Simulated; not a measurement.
# Pb on the Si site in Si₃N₄: how the atoms around it move

Pb on the Si site in Si₃N₄, a crystal with space group P6₃/m: neutral, in a supercell of 126 atoms. The atoms were relaxed with PBEsol.

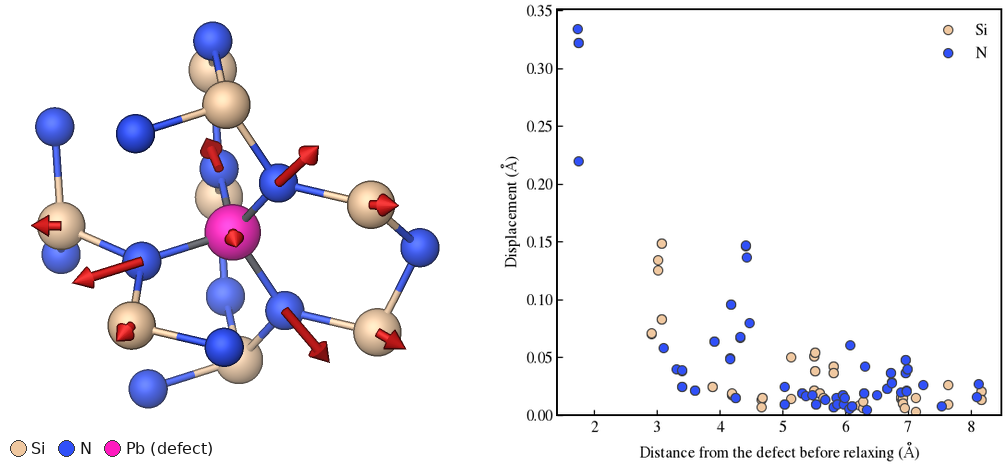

Left: the surroundings of the defect before relaxing, with arrows 4 times as long as the displacements. Right: how far each other atom moves.

The nearest neighbours of the Pb atom are four N. Their distance from it grows from 1.74 to 2.04 Å on average. Pb itself leaves the site's centre by 0.11 Å. The largest displacement of another atom is 0.33 Å; beyond 4.4 Å, half the shortest distance between a defect and its periodic image, no atom moves by more than 0.15 Å.

Cost of the run (relaxation of atoms, PBEsol, Si53PbN72, 126 atoms, k-mesh 1×1×1, cutoff 420 eV): 2.2 min of wall time on 4 threads of Intel Xeon Platinum 8559C (Emerald Rapids), shared host.
